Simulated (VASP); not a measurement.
# The crystal structure of InS

InS, orthorhombic, space group Pnnm (No. 58); a = 4.276 Å, b = 10.715 Å and c = 3.944 Å. Cell and atoms were relaxed with PBEsol in VASP.

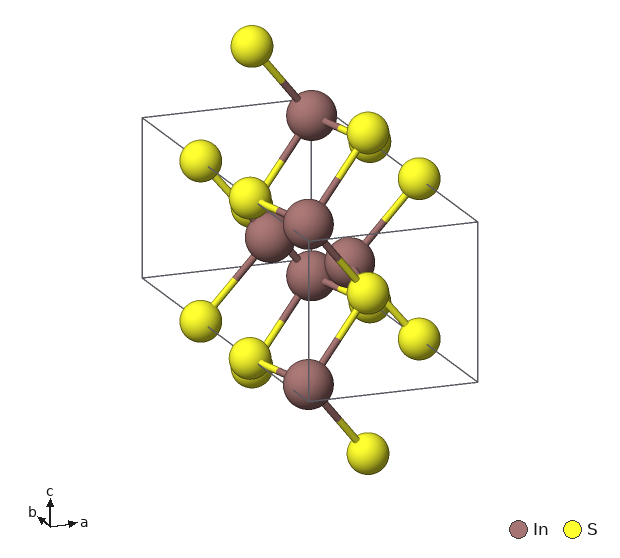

The frame is the conventional cell. Atoms beyond the cell are drawn where they complete the neighbours of those inside.

Each In has three S neighbours, 2.51–2.58 Å away. Each S is bound to three In. The bonds drawn link the atoms into layers; none run from one layer to the next.

The conventional cell holds 4 formula units in 180.7 Å³, which makes a density of 5.40 g/cm³.

Cost of the run (VASP, cell relaxation, PBEsol, InS, 8 atoms, k-mesh 6×2×6, cutoff 260 eV): 2.6 min of wall time on 8 MPI ranks of AMD EPYC 7R43 (Zen 3), shared host.
